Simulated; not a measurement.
# Counting the atoms in a cell of RbBr

RbBr (space group Pm3̄m, No. 221), a = 3.968 Å. This is the relaxed structure, by LDA.

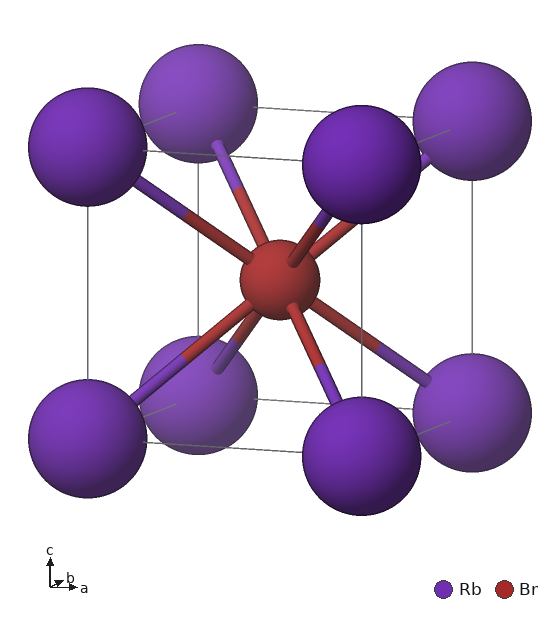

An atom on a face belongs half to this cell, one on an edge a quarter and one at a corner an eighth, since the neighbouring cells share it. That gives:

| element | place | drawn | share of each | atoms |
| --- | --- | --- | --- | --- |
| Rb | at a corner | 8 | 1/8 | 1 |
| Br | inside | 1 | 1 | 1 |

So the cell holds 1 Rb and 1 Br, which is one formula unit of RbBr.

Its volume is 62.45 Å³ and the atoms in it weigh 165.37 u, so the density is 165.37 × 1.6605 / 62.45 = 4.40 g/cm³.

RbBr normally takes another structure (Fm3̄m).

The run (cell relaxation, LDA, RbBr, 2 atoms, k-mesh 6×6×6, cutoff 420 eV) took 1.1 s on 2 threads of Arm Neoverse V2, shared host.
